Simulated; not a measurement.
# Al2Ru: the γ surface of a lattice plane

Aim: map the energy of Al2Ru (I4/mmm, No. 139; 9 atoms in the cell) over two coordinates, and find its wells, ridges and stiffness.

Method: DFT PBEsol, scalar-relativistic, plane waves, PAW.

2 further runs of the same task are left out: 2 set aside as unsound or not needed.

### Step 1. The system as given

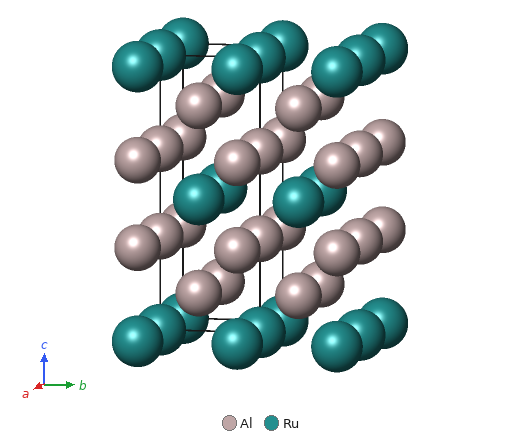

Start, viewed slightly off an axis; aluminium light grey, ruthenium teal. 2×2×1 cells are drawn. Atoms on the faces are drawn again on the opposite ones. The cell drawn here is the conventional one.

Coordinates:

```cif
data_structure
_symmetry_space_group_name_H-M 'P 1'
_symmetry_Int_Tables_number 1
_cell_length_a 4.7638
_cell_length_b 4.7638
_cell_length_c 4.7638
_cell_angle_alpha 141.758
_cell_angle_beta 141.758
_cell_angle_gamma 55.193
_cell_volume 41.12
loop_
_atom_site_label
_atom_site_type_symbol
_atom_site_fract_x
_atom_site_fract_y
_atom_site_fract_z
_atom_site_occupancy
Al1 Al 0.65920 0.65920 0.00000 1
Al2 Al 0.34080 0.34080 0.00000 1
Ru1 Ru 0.00000 0.00000 0.00000 1
```

The structure comes from the Materials Project (structure only).

### Step 2. Probe: one point at the start

Contents of input.yaml:

```yaml
crystal:
  lattice:
    - [-1.56042162, 1.56042162, 4.22180559]
    - [1.56042162, -1.56042162, 4.22180559]
    - [1.56042162, 1.56042162, -4.22180559]
  atoms:
    - { symbol: Al, position: [0.65920219, 0.65920219, 0.0] }
    - { symbol: Al, position: [0.34079781, 0.34079781, 0.0] }
    - { symbol: Ru, position: [0.0, 0.0, 0.0] }
basis:
  ecutwfc: 420
kpoints:
  mp_grid: { grid: [8, 8, 8] }
hamiltonian:
  xc: pbesol
  pseudopotentials: { kind: paw, paw: { folder: soft_1 } }
scf:
  occupations: { method: gaussian, width: 0.1 }
output:
  forces: true
  stress: true
  eigenvalues: true
```

On the command line:

```
> dft run input.yaml --threads 4 --pin off --max-ram 8192MiB --backend cpu --events-out ev --progress --plain --runs-dir out
```

Output, cut to the lines that bear on the results:

```text
Warning: <dir> the record states the generating functional pbe (its physics header spells it `PBE`), which answers neither for hamiltonian.xc's functional nor for the pbesol family's — results may be inconsistent (PPs are generated against a specific XC)
[...]
Warning: RAYON_NUM_THREADS=4 ignored (pool sized by the plan → 4); use --threads N
[...]
Pseudopotentials: kind: paw
Pseudopotential: Al, paw, valence charge 3, recommended cutoff 420 eV (normal), <dir>
Pseudopotential: Ru, paw, valence charge 16, recommended cutoff 420 eV (normal), <dir>
Functional definition: PBEsol
[...]
Crystal: 3 atoms, lattice volume = 41.119 Å³
Basis set: ecut = 420 eV, 795 PW (Γ), FFT grids on a1+a3, a2+a3, a3, exchange–correlation on 48×48×64 points (8 copies of the dense FFT grid, shifted against one another)
[...]
SCF converged after 7 iterations
Free energy (F): -6867.619476 eV
[...]
E sigma→0 (E₀):  -6867.618711 eV
Entropy (-TS):   -0.001530 eV (-0.510 meV/atom)
Fermi energy:    13.969172 eV
[...]
--- Forces (eV/Å), atoms counted from 1 ---
  atom   1  Al     0.00000000    -0.00000000    -0.06376520
  atom   2  Al     0.00000000    -0.00000000     0.06376520
  atom   3  Ru    -0.00000000     0.00000000     0.00000000
[...]
--- Stress (GPa, compression-positive) ---
       -0.204439      -0.000000       0.000000
       -0.000000      -0.204439      -0.000000
       -0.000000      -0.000000      -0.981525
  P = ⅓ Tr σ = -0.4635 GPa (-4.635 kbar)
--- Band table (eV; the first three rows and the last of 59) ---
  k-point 0: bands = ["-58.5716", "-28.6089", "-28.6089", "-28.5402", "3.0235", "8.5073", "10.1110", "11.9496", "11.9496", "11.9510", "12.9906", "16.3281", "18.5810", "20.0420", "20.0420"]
[...]
```

It took 0.72 s on 4 threads of Arm Neoverse V2, shared host; peak memory 0.33 GiB.

From the probe: pressure -0.5 GPa, largest force 0.06 eV/Å, gap on this mesh none (metal). By this gap the next run takes a mesh of 18×18×18.

### Step 3. Full relaxation

Changes to input.yaml since step 2:

```diff
@@ -12,3 +12,3 @@
 kpoints:
-  mp_grid: { grid: [8, 8, 8] }
+  mp_grid: { grid: [18, 18, 18] }
 hamiltonian:
@@ -22 +22,10 @@
   eigenvalues: true
+  write_density: true
+  write_potential: true
+  elf: true
+  volumetric_format: npy
+relax:
+  adjacent_minimum: "off"
+  f_tol: 0.005
+  max_steps: 80
+  cell: { stress_tol: 0.05 }
```

On the command line:

```
> dft run input.yaml --threads 4 --pin off --max-ram 8192MiB --backend cpu --events-out ev --progress --plain --runs-dir out
```

Output:

```text
Warning: <dir> the record states the generating functional pbe (its physics header spells it `PBE`), which answers neither for hamiltonian.xc's functional nor for the pbesol family's — results may be inconsistent (PPs are generated against a specific XC)
Warning: <dir> the record states the generating functional pbe (its physics header spells it `PBE`), which answers neither for hamiltonian.xc's functional nor for the pbesol family's — results may be inconsistent (PPs are generated against a specific XC)
Warning: RAYON_NUM_THREADS=4 ignored (pool sized by the plan → 4); use --threads N
Engine: dft, aarch64-unknown-linux-gnu
Pseudopotentials: kind: paw
Pseudopotential: Al, paw, valence charge 3, recommended cutoff 420 eV (normal), <dir>
Pseudopotential: Ru, paw, valence charge 16, recommended cutoff 420 eV (normal), <dir>
Functional definition: PBEsol
  exchange = pbesol_x
  correlation = pbesol_c
Crystal: 3 atoms, lattice volume = 41.119 Å³
Basis set: ecut = 420 eV, 795 PW (Γ), exchange–correlation on 64×64×64 points (8 copies of the dense FFT grid, shifted against one another)
Bands: 15, of which v1, the nominal top of the filled ones, is band 11 counted from 1 (10 counted from 0)
Symmetry: 16 space group operations
Space group: I4/mmm (ITA 139), of the structure as read, at distance tolerance 3.5e-5 Å
k-points: 480 of 5832
Non-local potential: Al, projectors of the file, l = 0: 2, l = 1: 2, l = 2: 1
Non-local potential: Ru, projectors of the file, l = 0: 3, l = 1: 2, l = 2: 2, l = 3: 1
PAW form: soft (Blöchl's): semilocal exchange-correlation on the pseudo side does not see the compensation charge
PAW frozen core: Al, regenerated for the run's functional, and the local potential with it (the file was generated under x = pbe(κ = 0.804, μ = 0.2195149727645171), c = pbe(β = 0.06672455060314922))
PAW frozen core: Ru, regenerated for the run's functional, and the local potential with it (the file was generated under x = pbe(κ = 0.804, μ = 0.2195149727645171), c = pbe(β = 0.06672455060314922))
PAW one-centre angular grid: Al, 110 points (default); XC on 64 Gauss nodes
PAW one-centre angular grid: Ru, 590 points (default); XC on 64 Gauss nodes
Initial density: superposition of atomic densities (chi_scale 0.1, normalization cell, long waves kept (reshape's long-wave potential 0.00 eV rms))
Initial wavefunctions: pseudopotential atomic-orbital guess
Functional: x = pbesol(κ = 0.804, μ = 0.12345679012345678), c = pbesol(β = 0.046)
SCF iter   1: F=—  HF=-6869.373087 eV  |F-HF|=—  |Δ(HF+E_count)|=         —  Δρ=1.26e-1  dr2=8.79e0  ethr=3.10e-3  ⟨swp⟩=5.2  Hψ=36878  notcnv=0
preconditioner: auto → none  [insulator: Δε(μ)=0.363 eV  Ē_g=7.330 eV  σ=0.100 eV  W_gap=0.99  n_scr=10 (ndim 8)  ℏωp=21.7 eV  f_vac=0.000  D(μ)=0.00/eV (n_scr^D=0)  ε∞_Penn≈9.7]
SCF iter   2: F=—  HF=-6867.719601 eV  |F-HF|=—  |Δ(HF+E_count)|=    1.65e0  Δρ=3.14e-2  dr2=3.99e-1  ethr=3.10e-3  ⟨swp⟩=2.0  Hψ=18116  notcnv=0
SCF iter   3: F=—  HF=-6867.623195 eV  |F-HF|=—  |Δ(HF+E_count)|=   9.64e-2  Δρ=6.78e-3  dr2=8.26e-3  ethr=1.81e-3  ⟨swp⟩=2.1  Hψ=11036  notcnv=0
SCF iter   4: F=—  HF=-6867.619482 eV  |F-HF|=—  |Δ(HF+E_count)|=   3.71e-3  Δρ=9.20e-4  dr2=6.41e-4  ethr=3.76e-5  ⟨swp⟩=2.2  Hψ=13620  notcnv=0
SCF iter   5: F=—  HF=-6867.619271 eV  |F-HF|=—  |Δ(HF+E_count)|=   2.10e-4  Δρ=1.99e-4  dr2=7.24e-6  ethr=2.91e-6  ⟨swp⟩=2.1  Hψ=9807  notcnv=0
SCF iter   6: F=—  HF=-6867.619261 eV  |F-HF|=—  |Δ(HF+E_count)|=   1.04e-5  Δρ=6.78e-5  dr2=2.19e-6  ethr=3.29e-8  ⟨swp⟩=2.0  Hψ=12202  notcnv=0
SCF iter   7: F=-6867.619260 eV  HF=-6867.619260 eV  |F-HF|=1.62e-10  |Δ(HF+E_count)|=   3.59e-7  Δρ=4.17e-6  dr2=2.24e-9  ethr=4.55e-10  ⟨swp⟩=6.0  Hψ=41781  notcnv=0
SCF 1 converged in 7 iterations: F = -6867.619260 eV  dr2 = 2.24e-9
relax step   1: F+E_penalty+E_count = -6867.61926037 eV  Δ(F+E_penalty+E_count) = +0.000e0 eV  max|allowed force component| = 4.941e-2 eV/Å  Δτ_max = 0.0000 Å  P = -0.461 GPa  Ω = 41.119 Å³  (7 SCF iters, dr2 threshold 1.00e-7 eV, accepted)
Crystal: 3 atoms, lattice volume = 41.013 Å³
Initial density: handed on by an earlier stage of this run
Initial wavefunctions: those handed on with the density
iter 1 solved again at ethr=1.07e-6 eV; its pass at ethr=3.10e-3 eV (dr2=2.36e-4 eV) is discarded
SCF iter   1: F=—  HF=-6867.619670 eV  |F-HF|=—  |Δ(HF+E_count)|=         —  Δρ=6.46e-4  dr2=2.45e-4  ethr=1.07e-6  ⟨swp⟩=2.0  Hψ=40891  notcnv=0
preconditioner: auto → Kerker (q_TF=auto, 2.459 Å⁻¹)  [metal: Δε(μ)=0.008 eV  Ē_g=7.341 eV  σ=0.100 eV  W_gap=0.04  n_scr=10 (ndim 8)  ℏωp=21.7 eV  f_vac=0.000  D(μ)=0.26/eV (n_scr^D=0)]
SCF iter   2: F=—  HF=-6867.619626 eV  |F-HF|=—  |Δ(HF+E_count)|=   4.42e-5  Δρ=2.82e-4  dr2=5.07e-5  ethr=1.07e-6  ⟨swp⟩=1.0  Hψ=7200  notcnv=0
SCF iter   3: F=—  HF=-6867.619614 eV  |F-HF|=—  |Δ(HF+E_count)|=   1.15e-5  Δρ=6.82e-5  dr2=3.78e-6  ethr=2.30e-7  ⟨swp⟩=1.0  Hψ=7204  notcnv=0
iter 4 did not close the SCF: its close was put off for the readings that it lacked (scf_convergence_deferred on its scf_iter line)
SCF iter   4: F=-6867.619613 eV  HF=-6867.619613 eV  |F-HF|=1.21e-7  |Δ(HF+E_count)|=   9.01e-7  Δρ=1.86e-5  dr2=1.63e-7  ethr=1.72e-8  ⟨swp⟩=2.0  Hψ=8431  notcnv=0
iter 5 did not close the SCF: its close was put off for the readings that it lacked (scf_convergence_deferred on its scf_iter line)
SCF iter   5: F=-6867.619613 eV  HF=-6867.619613 eV  |F-HF|=1.72e-9  |Δ(HF+E_count)|=   6.75e-8  Δρ=3.66e-6  dr2=3.74e-9  ethr=7.41e-10  ⟨swp⟩=2.0  Hψ=11843  notcnv=0
SCF iter   6: F=-6867.619613 eV  HF=-6867.619613 eV  |F-HF|=3.68e-10  |Δ(HF+E_count)|=  8.52e-10  Δρ=1.02e-6  dr2=4.37e-10  ethr=1.70e-11  ⟨swp⟩=4.5  Hψ=35568  notcnv=0
SCF 2 converged in 6 iterations: F = -6867.619613 eV  dr2 = 4.37e-10
relax step   2: F+E_penalty+E_count = -6867.61961332 eV  Δ(F+E_penalty+E_count) = -3.529e-4 eV  max|allowed force component| = 2.930e-2 eV/Å  Δτ_max = 0.0018 Å  P = +0.079 GPa  Ω = 41.013 Å³  energy of the carried Pulay correction = +6.244e-5 eV  (6 SCF iters, dr2 threshold 3.00e-7 eV, accepted)
Crystal: 3 atoms, lattice volume = 41.025 Å³
iter 1 solved again at ethr=3.21e-8 eV; its pass at ethr=3.10e-3 eV (dr2=7.07e-6 eV) is discarded
SCF iter   1: F=—  HF=-6867.619682 eV  |F-HF|=—  |Δ(HF+E_count)|=         —  Δρ=1.51e-4  dr2=9.11e-6  ethr=3.21e-8  ⟨swp⟩=2.0  Hψ=40720  notcnv=0
preconditioner: auto → Kerker (q_TF=auto, 2.459 Å⁻¹)  [metal: Δε(μ)=0.009 eV  Ē_g=7.338 eV  σ=0.100 eV  W_gap=0.05  n_scr=10 (ndim 8)  ℏωp=21.7 eV  f_vac=0.000  D(μ)=0.26/eV (n_scr^D=0)]
SCF iter   2: F=—  HF=-6867.619673 eV  |F-HF|=—  |Δ(HF+E_count)|=   9.55e-6  Δρ=6.84e-5  dr2=2.07e-6  ethr=3.21e-8  ⟨swp⟩=1.0  Hψ=7250  notcnv=0
iter 3 did not close the SCF: its close was put off for the readings that it lacked (scf_convergence_deferred on its scf_iter line)
SCF iter   3: F=-6867.619672 eV  HF=-6867.619672 eV  |F-HF|=1.10e-7  |Δ(HF+E_count)|=   5.37e-7  Δρ=1.50e-5  dr2=1.49e-7  ethr=9.43e-9  ⟨swp⟩=1.0  Hψ=7214  notcnv=0
iter 4 did not close the SCF: its close was put off for the readings that it lacked (scf_convergence_deferred on its scf_iter line)
SCF iter   4: F=-6867.619672 eV  HF=-6867.619672 eV  |F-HF|=5.15e-9  |Δ(HF+E_count)|=   4.41e-8  Δρ=3.94e-6  dr2=6.97e-9  ethr=6.77e-10  ⟨swp⟩=2.2  Hψ=9581  notcnv=0
iter 5 did not close the SCF: its close was put off for the readings that it lacked (scf_convergence_deferred on its scf_iter line)
SCF iter   5: F=-6867.619672 eV  HF=-6867.619672 eV  |F-HF|=1.31e-10  |Δ(HF+E_count)|=   2.48e-9  Δρ=9.05e-7  dr2=2.35e-10  ethr=3.17e-11  ⟨swp⟩=2.2  Hψ=11671  notcnv=0
SCF iter   6: F=-6867.619672 eV  HF=-6867.619672 eV  |F-HF|=1.73e-11  |Δ(HF+E_count)|=  5.64e-11  Δρ=2.02e-7  dr2=1.97e-11  ethr=1.07e-12  ⟨swp⟩=3.9  Hψ=33817  notcnv=0
SCF 3 converged in 6 iterations: F = -6867.619672 eV  dr2 = 1.97e-11
relax step   3: F+E_penalty+E_count = -6867.61967192 eV  Δ(F+E_penalty+E_count) = -5.860e-5 eV  max|allowed force component| = 1.973e-3 eV/Å  Δτ_max = 0.0007 Å  P = -0.004 GPa  Ω = 41.025 Å³  energy of the carried Pulay correction = +5.511e-5 eV  (6 SCF iters, dr2 threshold 2.60e-7 eV, accepted)
Initial wavefunctions: pseudopotential atomic-orbital guess (no wavefunctions were taken with the density)
iter 1 solved again at ethr=7.36e-8 eV; its pass at ethr=3.10e-3 eV (dr2=1.62e-5 eV) is discarded
SCF iter   1: F=—  HF=-6867.619618 eV  |F-HF|=—  |Δ(HF+E_count)|=         —  Δρ=4.41e-6  dr2=8.31e-10  ethr=7.36e-8  ⟨swp⟩=3.0  Hψ=56075  notcnv=0
eigensolver tolerance schedule: the retry pair's looser diagonalisation over-reported the residual by 19470.69 of it (diagonalisation noise at 0.86 of the residual, at the tolerance the schedule requests for it); recorded, not acted on — ethr = c·dr2/N_el stays at c = 1.0e-1
SCF iter   2: F=—  HF=-6867.619608 eV  |F-HF|=—  |Δ(HF+E_count)|=   1.00e-5  Δρ=2.35e-6  dr2=2.09e-10  ethr=3.78e-12  ⟨swp⟩=3.0  Hψ=14301  notcnv=0
iter 3 did not close the SCF: its close was put off for the readings that it lacked (scf_convergence_deferred on its scf_iter line)
SCF iter   3: F=-6867.619608 eV  HF=-6867.619608 eV  |F-HF|=1.82e-11  |Δ(HF+E_count)|=  6.60e-10  Δρ=3.52e-7  dr2=6.76e-12  ethr=1.00e-12  ⟨swp⟩=1.9  Hψ=11947  notcnv=0
iter 4 did not close the SCF: its close was put off for the readings that it lacked (scf_convergence_deferred on its scf_iter line)
SCF iter   4: F=-6867.619608 eV  HF=-6867.619608 eV  |F-HF|=1.82e-12  |Δ(HF+E_count)|=  1.64e-11  Δρ=3.74e-8  dr2=5.11e-13  ethr=1.00e-12  ⟨swp⟩=1.0  Hψ=7200  notcnv=0
iter 5 did not close the SCF: its close was put off for the readings that it lacked (scf_convergence_deferred on its scf_iter line)
SCF iter   5: F=-6867.619608 eV  HF=-6867.619608 eV  |F-HF|=0.00e0  |Δ(HF+E_count)|=    0.00e0  Δρ=5.65e-9  dr2=1.65e-14  ethr=1.00e-12  ⟨swp⟩=1.0  Hψ=7200  notcnv=0
iter 6 did not close the SCF: its close was put off for the readings that it lacked (scf_convergence_deferred on its scf_iter line)
SCF iter   6: F=-6867.619608 eV  HF=-6867.619608 eV  |F-HF|=2.73e-12  |Δ(HF+E_count)|=  3.64e-12  Δρ=1.55e-9  dr2=1.24e-15  ethr=1.00e-12  ⟨swp⟩=1.0  Hψ=7200  notcnv=0
SCF iter   7: F=-6867.619608 eV  HF=-6867.619608 eV  |F-HF|=1.82e-12  |Δ(HF+E_count)|=  4.55e-12  Δρ=5.17e-10  dr2=6.52e-17  ethr=1.00e-12  ⟨swp⟩=2.0  Hψ=18838  notcnv=0
SCF 4 converged in 7 iterations: F = -6867.619608 eV  dr2 = 6.52e-17
relax step   4: F+E_penalty+E_count = -6867.61960791 eV  Δ(F+E_penalty+E_count) = +6.401e-5 eV  max|allowed force component| = 1.979e-3 eV/Å  Δτ_max = 0.0000 Å  P = -0.006 GPa  Ω = 41.025 Å³  stress off target by 7.05e-3 GPa  SCF on the basis re-selected at this cell (its energy is not comparable with the rows above)  (7 SCF iters)
basis re-selected at this cell: Δ(F+E_penalty+E_count) = +6.401e-5 eV, ΔP = -0.002 GPa vs the last step (what re-selecting the basis moved, of the pressure what is left beyond the Pulay correction that the steps carried, after the strain that the cell walked since its last selection, with what the two solves' SCF thresholds leave and, on support functions, any second-order correction that the steps lacked; it is no measure of the basis error at this ecutwfc). This SCF's stress stands 7.05e-3 GPa from its target on what of the cell is left free (relax.cell.stress_tol is 5.00e-2 GPa) and its largest allowed force component is 1.98e-3 eV/Å (relax.f_tol is 5.00e-3 eV/Å): within both
SCF converged after 7 iterations
Free energy (F): -6867.619608 eV
Harris-Foulkes:  -6867.619608 eV  (|F-HF|=1.82e-12)
Internal energy: -6867.618294 eV  (E = F + TS)
E sigma→0 (E₀):  -6867.618951 eV
Entropy (-TS):   -0.001313 eV (-0.438 meV/atom)
Fermi energy:    13.982022 eV
--- Per-component energies (eV) ---
  E_band       = -146.784790
  E_kinetic    = 512.007762
  E_local      = -2155.535134  (includes V_loc(G=0)·N_el)
  E_nonlocal   = 436.106566
  E_hartree    = 816.713518
  E_xc         = -246.844979
  E_vxc        = -277.009464  (∫ρ·V_xc dr)
  E_paw        = -4354.989861  (= ΣΔE_a)
  E_vpaw       = -295.782210  (= ΣTr[D̂ρ^β])
  E_aug_tail   = 0.000653  (compensation charges beyond the density's cutoff)
  E_ewald      = -1875.368395
  E_core_change = 0.291575  (= ΣΔE_core)
  E_smearing   = -0.001313  (= −TS)
  E_closure    = 0.000000  (closes the sum)
  Σ components = -6867.619608   (vs F -6867.619608, Δ=0.00e0)
--- Forces (eV/Å), atoms counted from 1 ---
  atom   1  Al     0.00000000     0.00000000     0.00197855
  atom   2  Al     0.00000000     0.00000000    -0.00197855
  atom   3  Ru    -0.00000000     0.00000000     0.00000000
  max |Σ_I F_I| component: 3.47e-17 eV/Å
--- Stress (GPa, compression-positive) ---
       -0.007054       0.000000       0.000000
        0.000000      -0.007054       0.000000
       -0.000000      -0.000000      -0.002727
  P = ⅓ Tr σ = -0.0056 GPa (-0.056 kbar)
--- Band table (eV; the first three rows and the last of 480) ---
  k-point 0: bands = ["-58.5463", "-28.5872", "-28.5872", "-28.5089", "3.0492", "8.5340", "10.1275", "11.9712", "11.9712", "12.0229", "13.0039", "16.3995", "18.6174", "20.0578", "20.0578"]
  k-point 1: bands = ["-58.5457", "-28.5910", "-28.5908", "-28.5081", "3.1510", "8.6225", "10.1723", "11.4375", "11.8343", "12.6329", "12.8712", "16.3779", "18.2312", "19.5192", "19.8796"]
  k-point 2: bands = ["-58.5442", "-28.6020", "-28.6010", "-28.5058", "3.4526", "8.8771", "10.3078", "10.9809", "11.4656", "12.4917", "13.2933", "16.3335", "17.6750", "18.5569", "19.5288"]
  k-point 479: bands = ["-58.5462", "-28.5873", "-28.5873", "-28.5113", "4.9011", "5.5250", "9.9650", "11.3463", "12.4113", "12.4113", "13.0300", "17.1098", "17.1098", "20.2591", "20.4930"]
--- Relaxed structure (3 steps of the walk, 3 accepted, 1 SCFs on fresh bases) ---
  F+E_penalty+E_count = -6867.61960791 eV   max|allowed force component| = 1.979e-3 eV/Å   (the final SCF, on the basis selected at the relaxed cell)
  cell:  # Å, volume = 41.0254 Å³
    - [-1.5606369534293933, 1.5606369534293933, 4.211039872782595]
    - [1.5606369534293933, -1.5606369534293933, 4.211039872782595]
    - [1.5606369534293933, 1.5606369534293933, -4.211039872782595]
  atoms:
    - { symbol: Al, position: [0.6590805104977568, 0.6590805104977568, 1.3341793501053664e-36] }
    - { symbol: Al, position: [0.34091948950224304, 0.34091948950224304, 2.588237910711772e-36] }
    - { symbol: Ru, position: [1.712067107106345e-20, 1.7120671071063448e-20, 4.2587601398708284e-36] }
```

It took 16 s on 4 threads of Arm Neoverse V2, shared host; peak memory 0.58 GiB.

The steps of the relaxation:

```
step  energy from step 1 (eV/cell)  largest force component (eV/Å)  pressure (GPa)  volume (Å³)
   1                        0.0000                          0.0494           -0.46        41.12
   2                       -0.0004                          0.0293            0.08        41.01
   3                       -0.0004                          0.0020            0.00        41.03
   4                       -0.0003                          0.0020           -0.01        41.03
```

Step 1 is the start. Step 4 repeats the geometry before it on a plane-wave basis chosen anew for that cell, so its energy need not be comparable with the rows above.

Lengths and angles in the start's conventional setting:

|  | before | after | change |
| --- | --- | --- | --- |
| a (Å) | 3.121 | 3.121 | 0.0 % |
| b (Å) | 3.121 | 3.121 | 0.0 % |
| c (Å) | 8.444 | 8.422 | -0.3 % |
| volume (Å³/atom) | 13.71 | 13.68 | -0.2 % |
| shortest distance (Å) | 2.584 | 2.582 | -0.1 % |
| space group (0.01 Å) | I4/mmm | I4/mmm | same |

Forces and stress were held to the start's 16 operations: a distortion of lower symmetry was not tested.

The maps below are laid out on this run's own conventional cell (a, b, c = 3.121, 3.121, 8.422 Å).

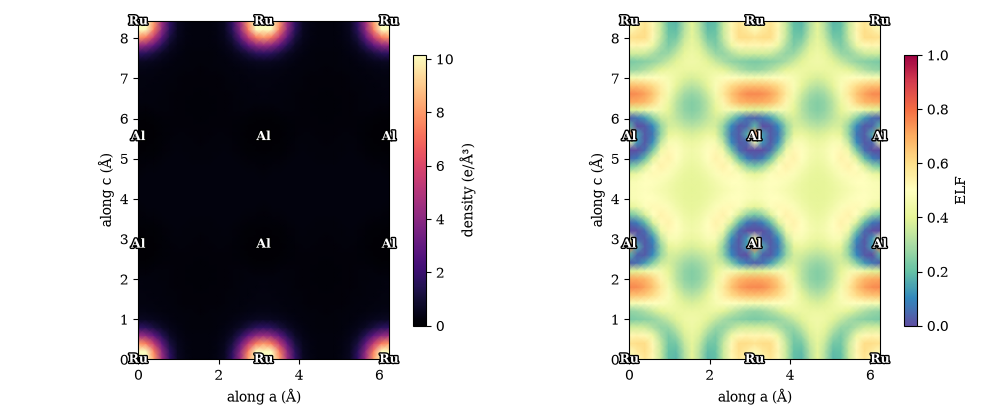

Density (left) and ELF (right) in a lattice plane of the grid's cell (edges 3.12 and 8.42 Å, at 0.000 of the third edge), which holds Al and Ru. Only atoms in the plane are labelled; the density scale stops at 10.15 e/Å³. Both are smooth fields of the valence electrons: close to the nuclei they are not physical.

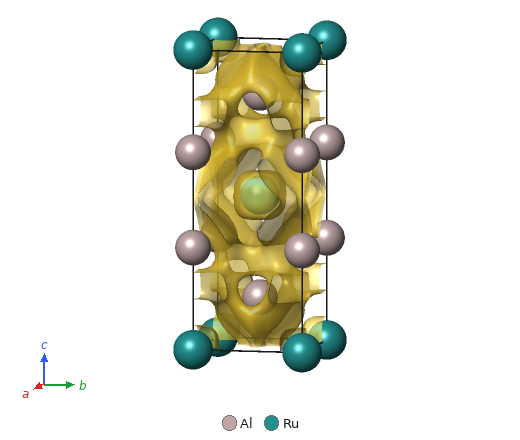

Surface of ELF = 0.48, drawn in one cell.

Outside the cores ELF peaks at 0.75 on the Al–Ru line, 1.1 Å from Al; 0.54 beside Al, off the lines to its neighbours, 1.1 Å from Al.

(Continued in part 2 of 3.)
